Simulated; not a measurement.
**Run report: Hf$_{8}$SO$_{15}$, geometry relaxation (part 1 of 4)**

The run: geometry relaxation of Hf$_{8}$SO$_{15}$ (defect cell, 24 atoms in the cell). Method and program: DFT PBEsol, scalar-relativistic, plane waves, PAW, no spin polarisation.

The structure derives from a Materials Project entry. It belongs to a series of runs on one base structure; here: S on a O site (f), charge +0, atoms relaxed at the host's cell. Figures and captions count atoms from 1; the log counts them from 0 in places.

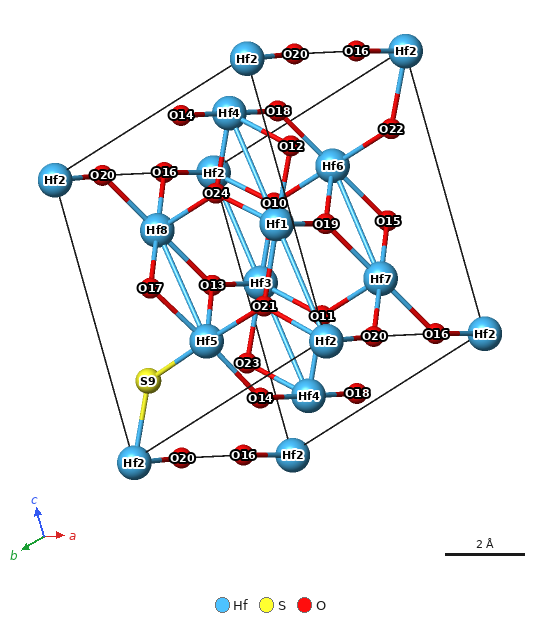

**Figure 1.** The input geometry (ball-and-stick view of the cell of the calculation, seen at an oblique angle; atoms are numbered from 1 in the order of the input). An atom can appear more than once, as a periodic image.

Results in brief:

```csv
quantity,value
outcome,converged
electrons treated,304
free energy,−134122.8205 eV
Fermi energy,14.960 eV
gap on the k-point mesh,3.44 eV
final volume,299.53 Å³
largest force (length of the vector) at the end,0.027 eV/Å
hardware,"4 threads of Oxide Virtual Turin-like (Zen 5), 32 GiB of memory available, shared host"
wall time,69 s (CPU time 4 min)
peak memory,1.5 GiB
```

Notes:

Spin–orbit coupling is left out, which matters for Hf.

The input:
```yaml
crystal:
  lattice:
    - [-4.8301247984, -4.8301247984, 0.0]
    - [-4.8301247984, 4.8301247984, 0.0]
    - [4.8301247984, 0.0, -6.4194328571]
  atoms:
    - { symbol: Hf, position: [0.2528587639, 0.2524539351, 0.5081625313] }
    - { symbol: Hf, position: [0.9883807207, -0.0096919678, -0.0126397582] }
    - { symbol: Hf, position: [0.75, 0.75, 0.5] }
    - { symbol: Hf, position: [0.5, 0.5, 0.0] }
    - { symbol: Hf, position: [0.130863107, 0.6211803674, 0.2547223723] }
    - { symbol: Hf, position: [0.875, 0.375, 0.75] }
    - { symbol: Hf, position: [0.625, 0.125, 0.25] }
    - { symbol: Hf, position: [0.375, 0.875, 0.75] }
    - { symbol: S, position: [0.1200901821, 0.9201905395, 0.2435765413] }
    - { symbol: O, position: [0.875, 0.6800300968, 0.75] }
    - { symbol: O, position: [0.625, 0.4300300968, 0.25] }
    - { symbol: O, position: [0.375, 0.1800300968, 0.75] }
    - { symbol: O, position: [0.4449699032, 0.75, 0.5] }
    - { symbol: O, position: [0.1949699032, 0.5, 0.0] }
    - { symbol: O, position: [0.9449699032, 0.25, 0.5] }
    - { symbol: O, position: [0.6949699032, 0.0, 0.0] }
    - { symbol: O, position: [0.0550300968, 0.75, 0.5] }
    - { symbol: O, position: [0.8050300968, 0.5, 0.0] }
    - { symbol: O, position: [0.5550300968, 0.25, 0.5] }
    - { symbol: O, position: [0.3050300968, 0.0, 0.0] }
    - { symbol: O, position: [0.125, 0.3199699032, 0.25] }
    - { symbol: O, position: [0.875, 0.0699699032, 0.75] }
    - { symbol: O, position: [0.625, 0.8199699032, 0.25] }
    - { symbol: O, position: [0.375, 0.5699699032, 0.75] }
  host:
    lattice:
      - [4.8301247984, 0.0, 0.0]
      - [0.0, 4.8301247984, 0.0]
      - [0.0, 0.0, 3.2097164286]
    atoms:
      - { symbol: Hf, position: [0.0, 0.0, 0.0] }
      - { symbol: Hf, position: [0.5, 0.5, 0.5] }
      - { symbol: O, position: [0.1949699032, 0.8050300968, 0.5] }
      - { symbol: O, position: [0.3050300968, 0.3050300968, 0.0] }
      - { symbol: O, position: [0.6949699032, 0.6949699032, 0.0] }
      - { symbol: O, position: [0.8050300968, 0.1949699032, 0.5] }
basis:
  ecutwfc: 420
  xc_grid: 2
kpoints:
  mp_grid: { grid: [2, 2, 2], shift: [0.0, 0.0, 0.0] }
hamiltonian:
  xc: pbesol
scf:
  occupations: { method: gaussian, width: 0.01 }
output:
  forces: true
  stress: false
  eigenvalues: true
  charged_corrections:
    defect_position: [0.125, 0.9300301, 0.25]
    epsilon: [[27.3137, 0.0, 0.0], [0.0, 27.3137, 0.0], [0.0, 0.0, 31.2391]]
  write_density: true
  write_potential: true
  elf: true
  volumetric_format: npy
relax:
  adjacent_minimum: "off"
  f_tol: 0.025
  max_steps: 45
```

Launch command:
```bash
dft run input.yaml --threads 4 --pin off --max-ram 10240MiB --backend cpu --events-out ev --progress --plain --runs-dir out
```

The program's output:
```
Engine: dft, x86_64-unknown-linux-gnu
Pseudopotentials: kind: paw
Pseudopotential: Hf, paw, valence charge 26, recommended cutoff 420 eV (normal), Hf.paw
Pseudopotential: S, paw, valence charge 6, recommended cutoff 420 eV (normal), S.paw
Pseudopotential: O, paw, valence charge 6, recommended cutoff 420 eV (normal), O.paw
Functional definition: PBEsol
  exchange = pbesol_x
  correlation = pbesol_c
Crystal: 24 atoms, lattice volume = 299.532 Å³
Basis set: ecut = 420 eV, 5841 PW (Γ), exchange–correlation on 96×96×108 points (8 copies of the dense FFT grid, shifted against one another)
Bands: 183, of which v1, the nominal top of the filled ones, is band 152 counted from 1 (151 counted from 0)
Symmetry: 1 space group operations
Space group: P1 (ITA 1), of the structure as read, at distance tolerance 6.7e-5 Å
k-points: 8
Non-local potential: Hf, projectors of the file, l = 0: 3, l = 1: 2, l = 2: 2, l = 3: 3
Non-local potential: S, projectors of the file, l = 0: 2, l = 1: 2, l = 2: 2
Non-local potential: O, projectors of the file, l = 0: 2, l = 1: 2, l = 2: 1
PAW form: soft (Blöchl's): semilocal exchange-correlation on the pseudo side does not see the compensation charge
PAW frozen core: Hf, regenerated for the run's functional, and the local potential with it (the file was generated under x = pbe(κ = 0.804, μ = 0.2195149727645171), c = pbe(β = 0.06672455060314922))
PAW frozen core: S, regenerated for the run's functional, and the local potential with it (the file was generated under x = pbe(κ = 0.804, μ = 0.2195149727645171), c = pbe(β = 0.06672455060314922))
PAW frozen core: O, regenerated for the run's functional, and the local potential with it (the file was generated under x = pbe(κ = 0.804, μ = 0.2195149727645171), c = pbe(β = 0.06672455060314922))
PAW one-centre angular grid: Hf, 590 points (default); XC on 64 Gauss nodes
PAW one-centre angular grid: S, 110 points (default); XC on 64 Gauss nodes
PAW one-centre angular grid: O, 110 points (default); XC on 64 Gauss nodes
Initial density: superposition of atomic densities (neutral atoms: chi_scale 0, normalization atom), corrected by the library's trained network
Initial wavefunctions: pseudopotential atomic-orbital guess
Functional: x = pbesol(κ = 0.804, μ = 0.12345679012345678), c = pbesol(β = 0.046)
SCF iter   1: F=—  HF=-134120.014537 eV  |F-HF|=—  |Δ(HF+E_count)|=         —  Δρ=1.58e-2  dr2=6.11e-1  ethr=1.77e-3  ⟨swp⟩=5.8  Hψ=4810  notcnv=0  defer=68
preconditioner: auto → Resta (q_TF=auto, 2.735 Å⁻¹)  ε∞=5.3  [insulator: Δε(μ)=3.113 eV  Ē_g=17.587 eV  σ=0.010 eV  W_gap=1.00  n_scr=104 (ndim 8)  ℏωp=36.4 eV  f_vac=0.079  D(μ)=0.00/eV (n_scr^D=0)  ε∞_Penn≈5.3]
SCF iter   2: F=—  HF=-134119.861178 eV  |F-HF|=—  |Δ(HF+E_count)|=   1.53e-1  Δρ=2.82e-3  dr2=1.37e-2  ethr=2.01e-4  ⟨swp⟩=2.0  Hψ=2659  notcnv=0  defer=192
SCF iter   3: F=—  HF=-134119.860069 eV  |F-HF|=—  |Δ(HF+E_count)|=   1.11e-3  Δρ=1.41e-3  dr2=4.55e-3  ethr=4.50e-6  ⟨swp⟩=2.0  Hψ=2282  notcnv=0  defer=192
SCF iter   4: F=—  HF=-134119.860750 eV  |F-HF|=—  |Δ(HF+E_count)|=   6.81e-4  Δρ=5.80e-4  dr2=9.34e-4  ethr=1.50e-6  ⟨swp⟩=2.0  Hψ=2486  notcnv=0  defer=192
SCF iter   5: F=—  HF=-134119.860249 eV  |F-HF|=—  |Δ(HF+E_count)|=   5.00e-4  Δρ=1.52e-4  dr2=6.31e-5  ethr=3.07e-7  ⟨swp⟩=2.0  Hψ=2484  notcnv=0  defer=192
SCF iter   6: F=-134119.860281 eV  HF=-134119.860290 eV  |F-HF|=9.00e-6  |Δ(HF+E_count)|=   4.05e-5  Δρ=4.97e-5  dr2=6.79e-6  ethr=5.14e-9  ⟨swp⟩=18.4  Hψ=16505  notcnv=0
SCF 1 converged in 6 iterations: F = -134119.860281 eV  dr2 = 6.79e-6
  greatest PAW one-centre occupation: 0.999 electrons in one spin orbital (limit 2), on the Hf atom at site 6 (counted from 0), in its partial waves of l = 3
relax step   1: F+E_penalty+E_count = -134119.86028090 eV  Δ(F+E_penalty+E_count) = +0.000e0 eV  max|allowed force component| = 6.463e0 eV/Å  Δτ_max = 0.0000 Å  (6 SCF iters, dr2 threshold 1.56e-5 eV, accepted)
Initial density: handed on by an earlier stage of this run
Initial wavefunctions: those handed on with the density
iter 1 solved again at ethr=2.40e-4 eV; its pass at ethr=3.10e-3 eV (dr2=7.30e-1 eV) is discarded
SCF iter   1: F=—  HF=-134122.048982 eV  |F-HF|=—  |Δ(HF+E_count)|=         —  Δρ=2.02e-2  dr2=7.40e-1  ethr=2.40e-4  ⟨swp⟩=1.0  Hψ=5021  notcnv=0  defer=187
preconditioner: auto → Resta (q_TF=auto, 2.735 Å⁻¹)  ε∞=5.2  [insulator: Δε(μ)=2.812 eV  Ē_g=17.684 eV  σ=0.010 eV  W_gap=1.00  n_scr=104 (ndim 8)  ℏωp=36.4 eV  f_vac=0.073  D(μ)=0.00/eV (n_scr^D=0)  ε∞_Penn≈5.2]
SCF iter   2: F=—  HF=-134121.873255 eV  |F-HF|=—  |Δ(HF+E_count)|=   1.76e-1  Δρ=9.42e-3  dr2=1.25e-1  ethr=2.40e-4  ⟨swp⟩=2.9  Hψ=2383  notcnv=0  defer=187
SCF iter   3: F=—  HF=-134121.843351 eV  |F-HF|=—  |Δ(HF+E_count)|=   2.99e-2  Δρ=2.92e-3  dr2=1.43e-2  ethr=4.12e-5  ⟨swp⟩=3.0  Hψ=2812  notcnv=0  defer=206
SCF iter   4: F=—  HF=-134121.841051 eV  |F-HF|=—  |Δ(HF+E_count)|=   2.30e-3  Δρ=8.36e-4  dr2=1.71e-3  ethr=4.71e-6  ⟨swp⟩=2.1  Hψ=2265  notcnv=0  defer=206
SCF iter   5: F=—  HF=-134121.841152 eV  |F-HF|=—  |Δ(HF+E_count)|=   1.02e-4  Δρ=2.31e-4  dr2=2.19e-4  ethr=5.64e-7  ⟨swp⟩=2.1  Hψ=2240  notcnv=0  defer=206
SCF iter   6: F=—  HF=-134121.841160 eV  |F-HF|=—  |Δ(HF+E_count)|=   7.95e-6  Δρ=1.38e-4  dr2=6.27e-5  ethr=3.29e-8  ⟨swp⟩=17.5  Hψ=15368  notcnv=0
SCF iter   7: F=-134121.841144 eV  HF=-134121.841147 eV  |F-HF|=2.16e-6  |Δ(HF+E_count)|=   1.38e-5  Δρ=3.82e-5  dr2=5.30e-6  ethr=2.06e-8  ⟨swp⟩=13.2  Hψ=15367  notcnv=0
SCF 2 converged in 7 iterations: F = -134121.841144 eV  dr2 = 5.30e-6
relax step   2: F+E_penalty+E_count = -134121.84114440 eV  Δ(F+E_penalty+E_count) = -1.981e0 eV  max|allowed force component| = 9.280e-1 eV/Å  Δτ_max = 0.1948 Å  (7 SCF iters, dr2 threshold 1.00e-4 eV, accepted)
iter 1 solved again at ethr=1.37e-4 eV; its pass at ethr=3.10e-3 eV (dr2=4.16e-1 eV) is discarded
SCF iter   1: F=—  HF=-134122.410334 eV  |F-HF|=—  |Δ(HF+E_count)|=         —  Δρ=1.72e-2  dr2=4.13e-1  ethr=1.37e-4  ⟨swp⟩=1.0  Hψ=5280  notcnv=0  defer=194
preconditioner: auto → Resta (q_TF=auto, 2.735 Å⁻¹)  ε∞=5.2  [insulator: Δε(μ)=3.137 eV  Ē_g=17.675 eV  σ=0.010 eV  W_gap=1.00  n_scr=104 (ndim 8)  ℏωp=36.4 eV  f_vac=0.067  D(μ)=0.00/eV (n_scr^D=0)  ε∞_Penn≈5.2]
SCF iter   2: F=—  HF=-134122.343416 eV  |F-HF|=—  |Δ(HF+E_count)|=   6.69e-2  Δρ=8.38e-3  dr2=9.32e-2  ethr=1.36e-4  ⟨swp⟩=2.1  Hψ=2090  notcnv=0  defer=194
SCF iter   3: F=—  HF=-134122.338551 eV  |F-HF|=—  |Δ(HF+E_count)|=   4.87e-3  Δρ=2.86e-3  dr2=1.59e-2  ethr=3.07e-5  ⟨swp⟩=3.1  Hψ=2381  notcnv=0  defer=196
SCF iter   4: F=—  HF=-134122.336685 eV  |F-HF|=—  |Δ(HF+E_count)|=   1.87e-3  Δρ=7.05e-4  dr2=1.36e-3  ethr=5.22e-6  ⟨swp⟩=2.0  Hψ=2476  notcnv=0  defer=196
SCF iter   5: F=—  HF=-134122.336944 eV  |F-HF|=—  |Δ(HF+E_count)|=   2.59e-4  Δρ=2.11e-4  dr2=1.23e-4  ethr=4.49e-7  ⟨swp⟩=2.0  Hψ=2432  notcnv=0  defer=196
SCF iter   6: F=—  HF=-134122.336908 eV  |F-HF|=—  |Δ(HF+E_count)|=   3.62e-5  Δρ=1.02e-4  dr2=2.20e-5  ethr=1.77e-8  ⟨swp⟩=16.5  Hψ=15737  notcnv=0
SCF iter   7: F=-134122.336915 eV  HF=-134122.336914 eV  |F-HF|=5.09e-7  |Δ(HF+E_count)|=   6.14e-6  Δρ=3.18e-5  dr2=2.91e-6  ethr=7.25e-9  ⟨swp⟩=12.8  Hψ=14442  notcnv=0
SCF 3 converged in 7 iterations: F = -134122.336915 eV  dr2 = 2.91e-6
relax step   3: F+E_penalty+E_count = -134122.33691455 eV  Δ(F+E_penalty+E_count) = -4.958e-1 eV  max|allowed force component| = 5.168e-1 eV/Å  Δτ_max = 0.2000 Å  (7 SCF iters, dr2 threshold 5.38e-5 eV, accepted)
SCF iter   1: F=—  HF=-134122.731818 eV  |F-HF|=—  |Δ(HF+E_count)|=         —  Δρ=2.06e-2  dr2=6.58e-1  ethr=7.45e-4  ⟨swp⟩=4.0  Hψ=3540  notcnv=0  defer=123
preconditioner: auto → Resta (q_TF=auto, 2.735 Å⁻¹)  ε∞=5.2  [insulator: Δε(μ)=2.869 eV  Ē_g=17.679 eV  σ=0.010 eV  W_gap=1.00  n_scr=104 (ndim 8)  ℏωp=36.4 eV  f_vac=0.066  D(μ)=0.00/eV (n_scr^D=0)  ε∞_Penn≈5.2]
SCF iter   2: F=—  HF=-134122.558032 eV  |F-HF|=—  |Δ(HF+E_count)|=   1.74e-1  Δρ=9.99e-3  dr2=1.33e-1  ethr=2.17e-4  ⟨swp⟩=2.2  Hψ=1773  notcnv=0  defer=188
SCF iter   3: F=—  HF=-134122.523468 eV  |F-HF|=—  |Δ(HF+E_count)|=   3.46e-2  Δρ=2.11e-3  dr2=7.92e-3  ethr=4.36e-5  ⟨swp⟩=3.1  Hψ=2549  notcnv=0  defer=188
SCF iter   4: F=—  HF=-134122.522577 eV  |F-HF|=—  |Δ(HF+E_count)|=   8.91e-4  Δρ=8.52e-4  dr2=1.62e-3  ethr=2.61e-6  ⟨swp⟩=2.0  Hψ=2309  notcnv=0  defer=188
SCF iter   5: F=—  HF=-134122.522356 eV  |F-HF|=—  |Δ(HF+E_count)|=   2.20e-4  Δρ=2.55e-4  dr2=1.89e-4  ethr=5.34e-7  ⟨swp⟩=2.0  Hψ=2170  notcnv=0  defer=188
SCF iter   6: F=—  HF=-134122.522359 eV  |F-HF|=—  |Δ(HF+E_count)|=   3.12e-6  Δρ=9.19e-5  dr2=2.90e-5  ethr=6.22e-8  ⟨swp⟩=2.0  Hψ=2392  notcnv=0  defer=188
SCF iter   7: F=-134122.522355 eV  HF=-134122.522356 eV  |F-HF|=5.93e-7  |Δ(HF+E_count)|=   3.59e-6  Δρ=3.30e-5  dr2=3.22e-6  ethr=5.49e-9  ⟨swp⟩=18.4  Hψ=16102  notcnv=0
SCF 4 converged in 7 iterations: F = -134122.522355 eV  dr2 = 3.22e-6
relax step   4: F+E_penalty+E_count = -134122.52235532 eV  Δ(F+E_penalty+E_count) = -1.854e-1 eV  max|allowed force component| = 5.622e-1 eV/Å  Δτ_max = 0.2000 Å  (7 SCF iters, dr2 threshold 1.67e-5 eV, accepted)
SCF iter   1: F=—  HF=-134122.658620 eV  |F-HF|=—  |Δ(HF+E_count)|=         —  Δρ=7.91e-3  dr2=1.26e-1  ethr=7.68e-4  ⟨swp⟩=4.1  Hψ=3211  notcnv=0  defer=191
preconditioner: auto → Resta (q_TF=auto, 2.735 Å⁻¹)  ε∞=5.2  [insulator: Δε(μ)=3.080 eV  Ē_g=17.678 eV  σ=0.010 eV  W_gap=1.00  n_scr=104 (ndim 8)  ℏωp=36.4 eV  f_vac=0.066  D(μ)=0.00/eV (n_scr^D=0)  ε∞_Penn≈5.2]
SCF iter   2: F=—  HF=-134122.630935 eV  |F-HF|=—  |Δ(HF+E_count)|=   2.77e-2  Δρ=3.97e-3  dr2=3.00e-2  ethr=4.14e-5  ⟨swp⟩=2.0  Hψ=2728  notcnv=0  defer=191
SCF iter   3: F=—  HF=-134122.624347 eV  |F-HF|=—  |Δ(HF+E_count)|=   6.59e-3  Δρ=1.17e-3  dr2=3.52e-3  ethr=9.88e-6  ⟨swp⟩=3.4  Hψ=2496  notcnv=0  defer=191
SCF iter   4: F=—  HF=-134122.623744 eV  |F-HF|=—  |Δ(HF+E_count)|=   6.04e-4  Δρ=3.86e-4  dr2=4.66e-4  ethr=1.16e-6  ⟨swp⟩=2.1  Hψ=2489  notcnv=0  defer=191
SCF iter   5: F=—  HF=-134122.623727 eV  |F-HF|=—  |Δ(HF+E_count)|=   1.62e-5  Δρ=1.30e-4  dr2=5.93e-5  ethr=3.22e-8  ⟨swp⟩=17.1  Hψ=15540  notcnv=0
SCF iter   6: F=-134122.623719 eV  HF=-134122.623728 eV  |F-HF|=9.09e-6  |Δ(HF+E_count)|=   4.85e-7  Δρ=6.75e-5  dr2=1.39e-5  ethr=1.95e-8  ⟨swp⟩=13.2  Hψ=15025  notcnv=0
SCF 5 converged in 6 iterations: F = -134122.623719 eV  dr2 = 1.39e-5
relax step   5: F+E_penalty+E_count = -134122.62371879 eV  Δ(F+E_penalty+E_count) = -1.014e-1 eV  max|allowed force component| = 3.418e-1 eV/Å  Δτ_max = 0.2000 Å  (6 SCF iters, dr2 threshold 9.80e-5 eV, accepted)
```
